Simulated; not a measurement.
# Quasiparticle gap of BiPO4 (P2_1/m)

Wanted: the gap of BiPO4 (P2_1/m) with a many-body correction, and the time that it takes.

Program: an electronic-structure code. Level of theory: r2SCAN, then G0W0 on it, plane waves, PAW. Results are calculated unless marked as measured.

## Step 1: The starting structure

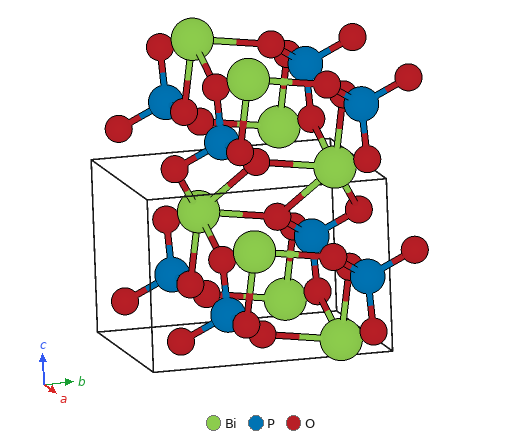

Start, viewed slightly off an axis; bismuth green, phosphorus blue, oxygen red. 2×1×2 cells are drawn.

Geometry: measured cell, ions relaxed with r2SCAN. The runs that relaxed it are not among those shown. Spin-orbit coupling is left out unless a step names it. The default PAW set here is soft_2. Its files were made with PBE.

## Step 2: The r2SCAN band structure

Levels along a band path and on the mesh show where this functional puts the band edges.

This step: DFT, r2SCAN, plane waves, PAW.

File input.yaml:

```yaml
crystal:
  lattice:
    - [4.709, 0.0, 0.0]
    - [0.0, 7.073, 0.0]
    - [-0.5294454425, 0.0, 4.8421409029]
  atoms:
    - { symbol: Bi, position: [0.1651386475, 0.75, 0.1373473353] }
    - { symbol: Bi, position: [0.8348613525, 0.25, 0.8626526647] }
    - { symbol: P, position: [0.3076936841, 0.25, 0.3743770465] }
    - { symbol: P, position: [0.6923063159, 0.75, 0.6256229535] }
    - { symbol: O, position: [0.2364312772, 0.25, 0.6771670798] }
    - { symbol: O, position: [0.7635687228, 0.75, 0.3228329202] }
    - { symbol: O, position: [0.3654192407, 0.75, 0.6056673869] }
    - { symbol: O, position: [0.6345807593, 0.25, 0.3943326131] }
    - { symbol: O, position: [0.175100341, 0.4203599195, 0.2096468278] }
    - { symbol: O, position: [0.824899659, 0.9203599195, 0.7903531722] }
    - { symbol: O, position: [0.824899659, 0.5796400805, 0.7903531722] }
    - { symbol: O, position: [0.175100341, 0.0796400805, 0.2096468278] }
kpoints:
  mp_grid: { grid: [6, 4, 6] }
  band_path:
    path:
      - [0.0, 0.0, 0.0]
      - [0.0, 0.5, 0.0]
      - [0.0, 0.5, 0.5]
      - [0.0, 0.0, 0.5]
      - [0.0, 0.0, 0.0]
      - [-0.5, 0.0, 0.5]
      - [-0.5, 0.5, 0.5]
      - [0.0, 0.5, 0.0]
      - [-0.5, 0.5, 0.0]
      - [-0.5, 0.0, 0.0]
      - [0.0, 0.0, 0.0]
    npoints: 10
hamiltonian:
  xc: r2scan
scf:
  occupations: { method: fermi_dirac, width: 0.02 }
  n_extra_bands: 8
output:
  eigenvalues: true
```

Command:

```console
dft run input.yaml --threads 16 --pin off --max-ram 82944MiB --backend cuda --events-out ev --progress --plain --runs-dir out --devices 1 --max-vram 78GiB
```

Numbers of over 12 decimals in the logs are rounded to 6 here.

Log:

```text
scf.n_extra_bands = 8 over 44 filled bands (N_el = 88.0): the run solves 52 bands
GPUs: using 1 of 1 available (devices: 1).
Engine: dft, aarch64-unknown-linux-gnu
Pseudopotentials: kind: paw
Pseudopotential: Bi, paw, valence charge 15, recommended cutoff 500 eV (meta_gga), Bi.paw
Pseudopotential: P, paw, valence charge 5, recommended cutoff 500 eV (meta_gga), P.paw
Pseudopotential: O, paw, valence charge 6, recommended cutoff 500 eV (meta_gga), O.paw
Functional definition: r2SCAN
  parameter k0 = 0.174
  parameter k1 = 0.065
  parameter a1 = 4.9479
  exchange = r2scan_x(k0 = k0, k1 = k1, a1 = a1)
  correlation = r2scan_c
device memory: the entry about to start is reckoned to put 7.2 GiB on a device that reports 163.5 GiB free (of which the cap on the GPU budget leaves the run 78.0 GiB)
GPU FFT provider: cuFFT
GPU libraries: cuBLAS 13.8.1, cuFFT 12.4.0, cuSOLVER 12.3.2
GPU matrix products: emulated (plane waves: as basis.precision tells), large ones in fixed point in workspaces of 1.00 GiB
Crystal: 12 atoms, lattice volume = 161.276 Å³
Basis set: ecut = 500 eV, 4095 PW (Γ), exchange–correlation on 144×216×144 points (64 copies of the dense FFT grid, shifted against one another)
Bands: 52, of which v1, the nominal top of the filled ones, is band 44 counted from 1 (43 counted from 0)
Symmetry: 4 space group operations
Space group: P21/m (ITA 11), of the structure as read, at distance tolerance 5.4e-5 Å
k-points: 60 of 144
Non-local potential: Bi, projectors of the file, l = 0: 2, l = 1: 2, l = 2: 2, l = 3: 2
Non-local potential: P, projectors of the file, l = 0: 2, l = 1: 2, l = 2: 2
Non-local potential: O, projectors of the file, l = 0: 2, l = 1: 2, l = 2: 1
PAW form: soft (Blöchl's): semilocal exchange-correlation on the pseudo side does not see the compensation charge
PAW frozen core: Bi, regenerated for the run's functional (the file was generated under x = pbe(κ = 0.804, μ = 0.219515), c = pbe(β = 0.066725))
PAW frozen core: P, regenerated for the run's functional (the file was generated under x = pbe(κ = 0.804, μ = 0.219515), c = pbe(β = 0.066725))
PAW frozen core: O, regenerated for the run's functional (the file was generated under x = pbe(κ = 0.804, μ = 0.219515), c = pbe(β = 0.066725))
PAW one-centre angular grid: Bi, 590 points (default); XC on 160 Gauss nodes
PAW one-centre angular grid: P, 302 points (default); XC on 160 Gauss nodes
PAW one-centre angular grid: O, 302 points (default); XC on 160 Gauss nodes
Initial density: superposition of atomic densities (neutral atoms: chi_scale 0, normalization atom), corrected by the library's trained network
Initial wavefunctions: pseudopotential atomic-orbital guess
GPU buffer pool allocated for 69984 grid points (all kernels)
GPU transforms: local potential and band sums: pruned to the plane-wave sphere, on 36×54×36
Functional: x = r2scan, c = r2scan; τ floored in thin density (d = 2e-4 eV/Å³)
SCF iter   1: F=—  HF=-30893.146516 eV  |F-HF|=—  |Δ(HF+E_count)|=         —  Δρ=7.93e-3  dr2=9.94e-2  dr2_τ=9.79e-1  ethr=1.77e-3  ⟨swp⟩=11.7  Hψ=16341  notcnv=0
preconditioner: auto → Resta (q_TF=auto, 2.466 Å⁻¹)  ε∞=3.3  [insulator: Δε(μ)=4.529 eV  Ē_g=17.968 eV  σ=0.020 eV  W_gap=1.00  n_scr=36 (ndim 8)  ℏωp=27.4 eV  f_vac=0.083  D(μ)=0.00/eV (n_scr^D=0)  ε∞_Penn≈3.3]
SCF iter   2: F=—  HF=-30893.392987 eV  |F-HF|=—  |Δ(HF+E_count)|=   2.46e-1  Δρ=4.87e-3  dr2=2.35e-2  dr2_τ=2.39e-3  ethr=1.13e-4  ⟨swp⟩=3.1  Hψ=6378  notcnv=0  defer=120
SCF iter   3: F=—  HF=-30893.391039 eV  |F-HF|=—  |Δ(HF+E_count)|=   1.95e-3  Δρ=9.38e-4  dr2=1.35e-3  dr2_τ=2.86e-4  ethr=2.67e-5  ⟨swp⟩=2.2  Hψ=4814  notcnv=0  defer=120
SCF iter   4: F=—  HF=-30893.391211 eV  |F-HF|=—  |Δ(HF+E_count)|=   1.72e-4  Δρ=3.64e-4  dr2=1.49e-4  dr2_τ=3.01e-5  ethr=1.54e-6  ⟨swp⟩=2.0  Hψ=5619  notcnv=0  defer=120
SCF iter   5: F=—  HF=-30893.391098 eV  |F-HF|=—  |Δ(HF+E_count)|=   1.13e-4  Δρ=1.36e-4  dr2=2.56e-5  dr2_τ=3.86e-6  ethr=1.69e-7  ⟨swp⟩=2.1  Hψ=4994  notcnv=0  defer=120
SCF iter   6: F=—  HF=-30893.391430 eV  |F-HF|=—  |Δ(HF+E_count)|=   3.33e-4  Δρ=3.65e-5  dr2=2.94e-6  dr2_τ=1.47e-7  ethr=2.91e-8  ⟨swp⟩=2.5  Hψ=5532  notcnv=0  defer=120
SCF iter   7: F=—  HF=-30893.391431 eV  |F-HF|=—  |Δ(HF+E_count)|=   6.28e-7  Δρ=1.27e-5  dr2=2.91e-7  dr2_τ=1.66e-8  ethr=3.34e-9  ⟨swp⟩=2.0  Hψ=5290  notcnv=0  defer=120
SCF iter   8: F=-30893.391431 eV  HF=-30893.391431 eV  |F-HF|=3.72e-9  |Δ(HF+E_count)|=   2.26e-8  Δρ=2.50e-6  dr2=1.19e-8  dr2_τ=4.09e-10  ethr=1.14e-10  ⟨swp⟩=14.6  Hψ=10136  notcnv=0
SCF 1 converged in 8 iterations: F = -30893.391431 eV  dr2 = 1.19e-8
  greatest PAW one-centre occupation: 0.991 electrons in one spin orbital (limit 2), on the Bi atom at site 0 (counted from 0), in its partial waves of l = 2
device memory: the entry about to start is reckoned to put 10.9 GiB on a device that reports 163.4 GiB free (of which the cap on the GPU budget leaves the run 78.0 GiB)
NSCF: frozen V_eff on 101 k-points, pencils in batches of 32, up to order 232
SCF converged after 8 iterations
Free energy (F): -30893.391431 eV
Harris-Foulkes:  -30893.391431 eV  (|F-HF|=3.72e-9)
Internal energy: -30893.391431 eV  (E = F + TS)
E sigma→0 (E₀):  -30893.391431 eV
Fermi energy:    8.512294 eV
--- Per-component energies (eV) ---
  E_band       = -407.718649
  E_kinetic    = 2184.905266
  E_local      = -6361.935229  (includes V_loc(G=0)·N_el)
  E_nonlocal   = 1572.855897
  E_hartree    = 2161.833153
  E_xc         = -995.457489
  E_vxc        = -1304.154902  (∫ρ·V_xc dr)
  E_paw        = -23811.214858  (= ΣΔE_a)
  E_vpaw       = -907.238743  (= ΣTr[D̂ρ^β])
  E_aug_tail   = 0.007815  (compensation charges beyond the density's cutoff)
  E_vtau       = 84.170582  (kinetic-family band-sum trace: ∫τ·v_τ [+ j·A + Jᵃ·Aᵃ] dr)
  E_ewald      = -5645.699869
  E_core_change = 1.313883  (= ΣΔE_core)
  E_smearing   = -0.000000  (= −TS)
  E_closure    = -0.000000  (closes the sum)
  Σ components = -30893.391431   (vs F -30893.391431, Δ=0.00e0)
--- Band table (eV; the first three rows and the last of 60) ---
  k-point 0: bands = [... 40 lower, 5.0640, 5.0728, 5.1794, 5.5147, 11.8150, 12.2761, 12.8924, 13.1110, ... 4 higher]
  k-point 1: bands = [... 40 lower, 5.1104, 5.1604, 5.3041, 5.4964, 11.7793, 12.3288, 12.5994, 12.7247, ... 4 higher]
  k-point 2: bands = [... 40 lower, 5.3275, 5.4512, 5.6090, 5.6283, 11.2510, 11.8122, 12.3952, 12.4907, ... 4 higher]
  k-point 59: bands = [... 40 lower, 5.7520, 5.7520, 5.7998, 5.7998, 11.7499, 11.7499, 12.1344, 12.1344, ... 4 higher]
```

Run time: 2.7 s. Hardware: 1 × NVIDIA GB200 (shared by 2 runs) with 16 threads of Arm Neoverse V2, shared host; peak memory 1.3 GiB; 6.7 s of CPU time.

This step gave:

| Quantity | Value |
| --- | --- |
| filled bands | 44 |
| gap | 4.504 eV |
| valence top at | k = (0.000, 0.450, 0.500) |
| conduction bottom at | B |
| least direct gap | 4.773 eV |

Over mesh and path the gap is 4.504 eV, from k = (0.000, 0.450, 0.500) to k = (0.000, 0.000, 0.500). The least direct gap found is 4.773 eV, at k = (0.000, 0.000, 0.500). On the 6×4×6 mesh alone the same run gives 4.507 eV, so that mesh misses an edge of r2SCAN: 4.507 − 4.504 = +0.003 eV.

The electronic bands at the labelled points (eV, zero at the top of the highest nominally filled band):

```
point  band 41  band 42  band 43  band 44  band 45  band 46  band 47  band 48
    Γ    -1.19    -1.18    -1.08    -0.74     5.56     6.02     6.64     6.86
    Z    -1.05    -1.05    -0.78    -0.78     5.80     5.80     6.06     6.06
    D    -0.64    -0.64     0.00     0.00     5.02     5.02     5.84     5.84
    B    -0.67    -0.53    -0.39    -0.27     4.50     5.29     5.98     6.24
    Γ    -1.19    -1.18    -1.08    -0.74     5.56     6.02     6.64     6.86
    A    -0.83    -0.83    -0.48    -0.31     5.45     5.72     6.01     6.25
    E    -0.50    -0.50    -0.46    -0.46     5.49     5.49     5.88     5.88
    Z    -1.05    -1.05    -0.78    -0.78     5.80     5.80     6.06     6.06
   C2    -0.88    -0.88    -0.17    -0.17     4.87     4.87     5.87     5.87
   Y2    -0.87    -0.57    -0.55    -0.51     4.56     5.19     6.26     6.63
    Γ    -1.19    -1.18    -1.08    -0.74     5.56     6.02     6.64     6.86
```

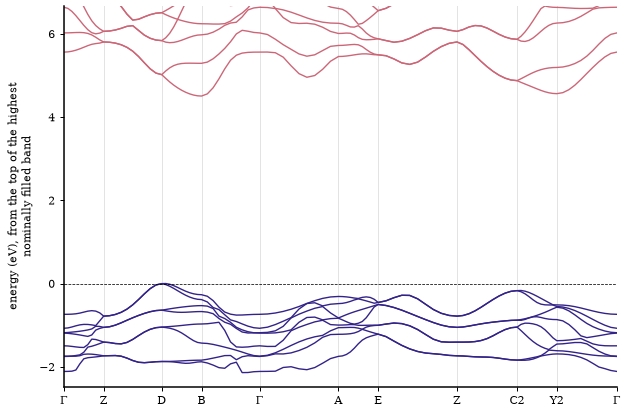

Electronic bands along the path; lines of filled and empty bands in two colours.

## Step 3: One-shot GW

G0W0 replaces the xc potential by a self-energy built once from the orbitals of the start. Levels are corrected in the window of bands that the input names, at points of the mesh.

This step: G0W0 on r2SCAN, plane waves, PAW.

input.yaml: that of step 2 with these lines changed.

```diff
@@ -19,23 +19,13 @@
 kpoints:
-  mp_grid: { grid: [6, 4, 6] }
-  band_path:
-    path:
-      - [0.0, 0.0, 0.0]
-      - [0.0, 0.5, 0.0]
-      - [0.0, 0.5, 0.5]
-      - [0.0, 0.0, 0.5]
-      - [0.0, 0.0, 0.0]
-      - [-0.5, 0.0, 0.5]
-      - [-0.5, 0.5, 0.5]
-      - [0.0, 0.5, 0.0]
-      - [-0.5, 0.5, 0.0]
-      - [-0.5, 0.0, 0.0]
-      - [0.0, 0.0, 0.0]
-    npoints: 10
+  mp_grid: { grid: [4, 4, 4] }
 hamiltonian:
   xc: r2scan
+  pseudopotentials: { kind: paw, source: dft }
 scf:
-  occupations: { method: fermi_dirac, width: 0.02 }
-  n_extra_bands: 8
-output:
-  eigenvalues: true
+  occupations: { method: fixed }
+gw:
+  n_empty_bands: 1114
+  ecut_chi: 210.0
+  qp_bands: [v4, c4]
+  qp_kpoints: band_edges
+  screening: { model: contour_deformation }
```

Log:

```text
GPUs: using 1 of 1 available (devices: 1).
[...]
Crystal: 12 atoms, lattice volume = 161.276 Å³
Basis set: ecut = 1050 eV, 12457 PW (Γ), exchange–correlation on 240×360×240 points (64 copies of the dense FFT grid, shifted against one another)
Bands: 64, of which v1, the nominal top of the filled ones, is band 52 counted from 1 (51 counted from 0)
Symmetry: 4 space group operations
[...]
k-points: 30 of 64
[...]
SCF iter   1: F=—  HF=-38245.612830 eV  |F-HF|=—  |Δ(HF+E_count)|=         —  Δρ=1.01e-1  dr2=1.42e1  dr2_τ=5.44e0  ethr=3.10e-3  ⟨swp⟩=4.8  Hψ=7439  notcnv=0  defer=284
[...]
SCF iter   9: F=-38242.501020 eV  HF=-38242.501020 eV  |F-HF|=1.09e-8  |Δ(HF+E_count)|=   5.77e-7  Δρ=6.43e-6  dr2=6.34e-8  dr2_τ=1.42e-8  ethr=9.62e-11  ⟨swp⟩=13.0  Hψ=10125  notcnv=0
SCF 1 converged in 9 iterations: F = -38242.501020 eV  dr2 = 6.34e-8
[...]
SCF converged after 9 iterations
[...]
22    56     13.2729   -11.2738    -3.9492   -15.9328  0.8242    13.9872    13.9827  root
    23    49      6.0113   -24.3384     2.7038   -20.7480  0.7913     5.1166     5.1247  root
    23    50      6.0147   -26.4077     4.2893   -21.1458  0.7697     5.0299     5.0420  root
    23    51      6.3659   -26.5341     4.2794   -21.2937  0.7690     5.3931     5.4049  root
    23    52      6.5373   -26.8035     4.3207   -21.5114  0.7712     5.5543     5.5659  root
    23    53     12.3005   -11.0871    -3.7541   -15.5291  0.8287    12.9923    12.9885  root
    23    54     12.5665   -11.2969    -3.7391   -15.7456  0.8252    13.2804    13.2761  root
    23    55     12.8559   -11.6286    -3.8410   -16.1693  0.8256    13.5597    13.5556  root
    23    56     13.0993   -11.1995    -3.9111   -15.8156  0.8256    13.8086    13.8043  root
    24    49      6.0480   -25.6554     3.8489   -20.8498  0.7759     5.0803     5.0914  root
    24    50      6.0830   -26.3071     4.1280   -21.2295  0.7704     5.1220     5.1334  root
    24    51      6.3915   -26.1609     3.9721   -21.2458  0.7739     5.4379     5.4486  root
    24    52      6.5414   -26.3198     3.8039   -21.6180  0.7764     5.6342     5.6434  root
    24    53     11.5247   -10.1890    -3.7079   -14.4919  0.8376    12.1223    12.1197  root
    24    54     11.9536   -10.9052    -3.8083   -15.3775  0.8329    12.6211    12.6177  root
    24    55     12.8219   -11.0272    -3.9652   -15.6678  0.8303    13.5010    13.4973  root
    24    56     13.3053   -11.0159    -3.9742   -15.6927  0.8254    14.0122    14.0078  root
    25    49      6.0243   -26.0691     4.0025   -21.1158  0.7723     5.0622     5.0735  root
    25    50      6.0975   -25.3360     3.5687   -20.8376  0.7791     5.1578     5.1679  root
    25    51      6.3082   -26.3328     4.2085   -21.1439  0.7714     5.3157     5.3278  root
    25    52      6.5419   -26.1430     3.7647   -21.4759  0.7767     5.6302     5.6396  root
    25    53     11.9591   -10.7907    -3.6987   -15.1264  0.8330    12.5991    12.5960  root
    25    54     12.0449   -10.7619    -3.7554   -15.1744  0.8320    12.7053    12.7019  root
    25    55     12.8336   -11.1720    -3.9184   -15.7802  0.8289    13.5274    13.5234  root
    25    56     13.2036   -10.9495    -3.9254   -15.5694  0.8259    13.9023    13.8981  root
    26    49      5.8896   -25.5916     3.6874   -20.9842  0.7743     4.9592     4.9696  root
    26    50      6.1970   -25.9581     3.9891   -20.9901  0.7749     5.2063     5.2181  root
    26    51      6.4796   -26.7052     4.3118   -21.4177  0.7712     5.4922     5.5039  root
    26    52      6.4849   -25.7881     3.5547   -21.3446  0.7792     5.5872     5.5961  root
    26    53     12.3547   -11.1311    -3.7241   -15.5413  0.8281    13.0448    13.0409  root
    26    54     12.5827   -11.3351    -3.7136   -15.7504  0.8255    13.2885    13.2843  root
    26    55     12.7542   -11.2183    -3.8702   -15.7850  0.8282    13.4549    13.4509  root
    26    56     13.0436   -11.5586    -3.9204   -16.1871  0.8248    13.7560    13.7517  root
    27    49      5.9675   -26.1916     4.1814   -21.0422  0.7694     4.9874     4.9995  root
    27    50      5.9675   -26.1916     4.1814   -21.0422  0.7694     4.9874     4.9995  root
    27    51      6.6745   -26.0831     3.5711   -21.6411  0.7799     5.7955     5.8037  root
    27    52      6.6745   -26.0831     3.5711   -21.6411  0.7799     5.7955     5.8037  root
    27    53     11.7222   -10.7588    -3.7277   -15.1226  0.8345    12.3612    12.3582  root
    27    54     11.7222   -10.7588    -3.7277   -15.1226  0.8345    12.3612    12.3582  root
    27    55     12.7136   -10.7352    -3.9689   -15.3675  0.8328    13.3805    13.3770  root
[...]
28    53     12.0036   -10.9530    -3.6971   -15.3003  0.8321    12.6571    12.6539  root
    28    54     12.0036   -10.9530    -3.6971   -15.3003  0.8321    12.6571    12.6539  root
    28    55     12.6899   -10.8371    -3.9371   -15.4483  0.8315    13.3678    13.3640  root
    28    56     12.6899   -10.8371    -3.9371   -15.4483  0.8315    13.3678    13.3640  root
    29    49      6.3452   -26.4151     4.2263   -21.2075  0.7720     5.3520     5.3639  root
    29    50      6.3452   -26.4151     4.2263   -21.2075  0.7720     5.3520     5.3639  root
    29    51      6.3873   -25.1724     3.0932   -21.2097  0.7866     5.5099     5.5178  root
    29    52      6.3873   -25.1724     3.0932   -21.2097  0.7866     5.5099     5.5178  root
    29    53     12.3413   -10.8116    -3.7314   -15.1911  0.8318    12.9926    12.9893  root
    29    54     12.3413   -10.8116    -3.7314   -15.1911  0.8318    12.9926    12.9893  root
    29    55     12.7259   -11.3286    -3.8748   -15.9249  0.8262    13.4519    13.4474  root
    29    56     12.7259   -11.3286    -3.8748   -15.9249  0.8262    13.4519    13.4474  root
```

Elapsed: 4.7 min, on 1 × NVIDIA GB200 (shared by 2 runs) with 16 threads; peak memory 17 GiB; 15 min of CPU time.

This step gave:

| Quantity | Value |
| --- | --- |
| bands summed | 1166 |
| RPA ε∞ on this mesh (eigenvalues) | 3.350, 3.463, 3.758 |
| plane waves in the screening matrix | 1121 |
| q-points in the mesh | 64 |
| G0W0 gap over the corrected points | 5.869 eV |
| k of the valence top | 0, -0.5, -0.5 |
| k of the conduction bottom | 0, 0, -0.5 |
| starting gap on the mesh | 4.513 eV |
| Z at the valence top | 0.7906 |
| Z at the conduction bottom | 0.8418 |
| least direct G0W0 gap over the corrected points | 6.166 eV |

Over 21 of 30 irreducible mesh points the G0W0 gap is 5.869 eV, from k = (0.000, -0.500, -0.500) to k = (0.000, 0.000, -0.500). The r2SCAN gap of this run on the mesh is 4.513 eV. The two states that bound the G0W0 gap lie that far apart at the start, so the correction of the gap is 5.869 − 4.513 = +1.356 eV. The start of this run differs from the step before in mesh (6×4×6 and 4×4×4), files (soft_2 PAW and hard PAW) and plane-wave cutoff (500 eV and 1050 eV).

Labels follow the order of the start: v1 is the top filled band, c1 the lowest empty one; levels that stay degenerate share a row, the window can cut a multiplet, doubted levels are not marked in this list, bands outside the window were not corrected, and the list may be a part of the corrected levels. Levels before and after the correction, in eV, zero at the valence-band top of each column:

```
           conduction bottom  valence top
Kohn-Sham               4.51         0.00
     G0W0               5.87         0.00
```

|  | level | occupation | energy (eV) |
| --- | --- | --- | --- |
| Kohn-Sham | (0 0 -0.5) v3 | 2 | -0.522 |
| Kohn-Sham | (0 0 -0.5) v2 | 2 | -0.383 |
| Kohn-Sham | (0 0 -0.5) v1 | 2 | -0.265 |
| Kohn-Sham | (0 0 -0.5) c1 | 0 | 4.513 |
| Kohn-Sham | (0 0 -0.5) c2 | 0 | 5.299 |
| Kohn-Sham | (0 0 -0.5) c3 | 0 | 5.984 |
| Kohn-Sham | (0 -0.5 -0.5) v3 | 2 | -0.631 |
| Kohn-Sham | (0 -0.5 -0.5) v2-v1 | 2 | 0.000 |
| Kohn-Sham | (0 -0.5 -0.5) c1-c2 | 0 | 5.027 |
| Kohn-Sham | (0 -0.5 -0.5) c3 | 0 | 5.843 |
| G0W0 | (0 0 -0.5) v3 | 2 | -0.680 |
| G0W0 | (0 0 -0.5) v2 | 2 | -0.399 |
| G0W0 | (0 0 -0.5) v1 | 2 | -0.296 |
| G0W0 | (0 0 -0.5) c1 | 0 | 5.869 |
| G0W0 | (0 0 -0.5) c2 | 0 | 6.748 |
| G0W0 | (0 0 -0.5) c3 | 0 | 7.462 |
| G0W0 | (0 -0.5 -0.5) v3 | 2 | -0.789 |
| G0W0 | (0 -0.5 -0.5) v2-v1 | 2 | 0.000 |
| G0W0 | (0 -0.5 -0.5) c1-c2 | 0 | 6.472 |
| G0W0 | (0 -0.5 -0.5) c3 | 0 | 7.307 |

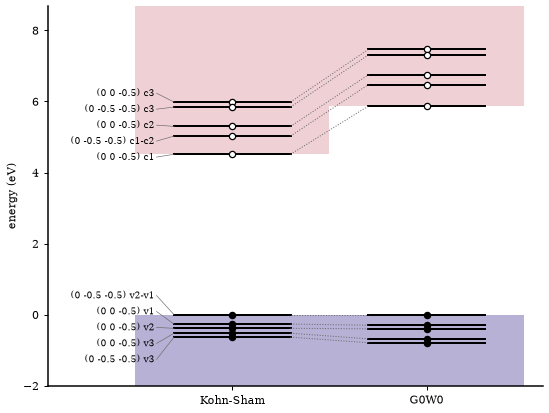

Levels before and after the correction. Shaded: valence and conduction bands. Filled marks are occupied levels, open marks empty ones.

The parts of the quasiparticle energy for the two states that bound the G0W0 gap, in eV on the run's own scale (QP = start + Σx + Σc − Vxc, with Σc at the quasiparticle energy):

```
             edge                        k  band   start       Σx      Σc      Vxc      Z      QP
      valence top  (0.000, -0.500, -0.500)    51   6.839  −25.027   2.805  −21.398  0.791   6.016
conduction bottom   (0.000, 0.000, -0.500)    53  11.353   −9.872  −3.673  −14.076  0.842  11.885
```

(Part 1 of 2 ends here.)

[Paths, hosts, dates, memory and timing lines, banners, echoed tables and standing remarks are left out of the program output.]

[Logs are printed without paths, hosts, clocks, repeated set-up lines and the standing remarks that a program may print on its own settings, such as how far it seeks lower states.]

[Runs of the session that timed out or met a known fault of the program may be left out.]

[Cells called generated may have been cut or substituted from an entry of the Crystallography Open Database or the Materials Project.]

[Hosts, paths, dates, database ids (printed as entryN), source tags and the programs' standing remarks are cut or masked in the printed files.]

[Where an RPA ε∞ is given, it is that of the G0W0 mesh and is not shown converged in it. Names of k-points follow the symmetry that the program found, which can be lower than the space group named. Band edges on a path are those of the sampled points; other points can move an edge, and change direct to indirect where valleys lie close.]

[Hybrid gaps are those of their k-mesh and are not shown converged in it.]
